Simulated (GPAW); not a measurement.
# A resonance of the F K edge of KAgF3 (Cmmm) against bond length

The cell was scaled uniformly, with the atoms at fixed fractional places, and the F K spectrum of atom 3 (2 Ag at 2.08 Å (linear, site symmetry mmm) at V × 1) was computed each time (GPAW, PBE, excited-electron core hole (neutral cell), 10-atom cell with 6.1 Å between holes, 5×5×5 k points, dipole transitions, Gaussian full width 0.9 eV up to 4 eV, rising linearly to 3.5 eV at 25 eV). One of the maxima over 12 eV that can be followed through the series is drawn at random; its energy counts from each run's own zero, the lowest empty level, and is refined by a parabola through three grid points.

| volume | nearest distance R (Å) | maximum (eV) |
| --- | --- | --- |
| V × 0.91 | 2.011 | 17.64 |
| V × 1 | 2.075 | 17.26 |
| V × 1.03 | 2.096 | ? |
| V × 1.09 | 2.135 | 16.88 |

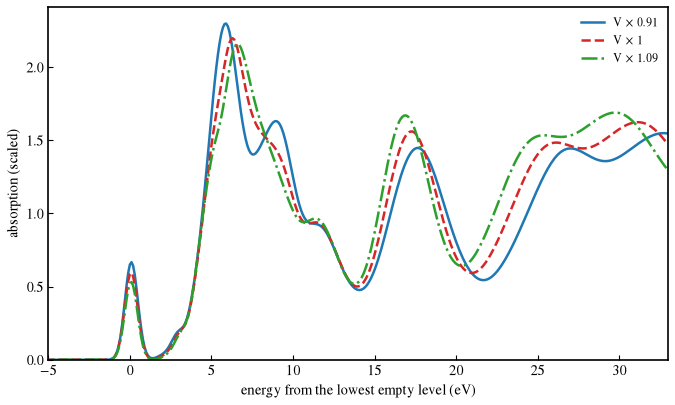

The spectra of the runs whose value is given.

Question: A scattering resonance should follow E = a + b/R². Fit this to the given rows and predict the maximum at V × 1.03.

With x = 1/R²: 0.24727, 0.23225 and 0.21938 Å⁻², mean 0.23297; the mean of E is 17.260 eV. Σ(x − x̄)(E − Ē) = 0.0106 and Σ(x − x̄)² = 0.0003897, so b = 27.2 eV Å² and a = 17.260 − 27.2 × 0.23297 = 10.92 eV. The line passes the given rows within 0.02 eV. At R = 2.096 Å, x = 0.22762 and E = 17.11 eV. The run gives 17.13 eV: the interpolation misses by -0.02 eV, against a total move of 0.76 eV over the series. The offset a shouldn't be read as the rule's energy origin: the zero itself moves with volume. Over so small a range of R any smooth trend fits this form. The primitive cell holds an odd number of electrons, so a spin-paired run has to come out metallic; that is right for a metal, but some such compounds are magnetic or distorted insulators. The crystal has 2 inequivalent F sites and not all are shown here, while a measurement adds them all.

Measured cost of this study's runs, whether or not they are used above (GPAW, PBE, KAgF3, cutoff 500 eV), all on 4 MPI ranks of Arm Neoverse V1, shared host:

| run | atoms | k-mesh | spectrum's k-mesh | empty bands | core hole | wall time |
| --- | --- | --- | --- | --- | --- | --- |
| SCF | 5 | 6×6×6 | – | – | – | 20 s |
| core-level spectrum | 10 | 4×4×4 | 5×5×5 | 99 | XCH | 98 s |
| core-level spectrum | 10 | 4×4×4 | 5×5×5 | 90 | XCH | 85 s |
| core-level spectrum | 10 | 4×4×4 | 5×5×5 | 102 | XCH | 1.7 min |
| core-level spectrum | 10 | 4×4×4 | 5×5×5 | 107 | XCH | 2.6 min |

[Hosts, paths, dates, database ids (printed as entryN), source tags and the programs' standing remarks are cut or masked in the printed files.]

[Lists of maxima count a maximum above −3 eV only where it reaches 4 % of the highest in the window and stands out from its surroundings by 2 % of it (1.5 % where it reaches 55 %); shoulders and weaker maxima are passed over, and of the rest the first, up to two pre-edge ones and the few strongest are named.]
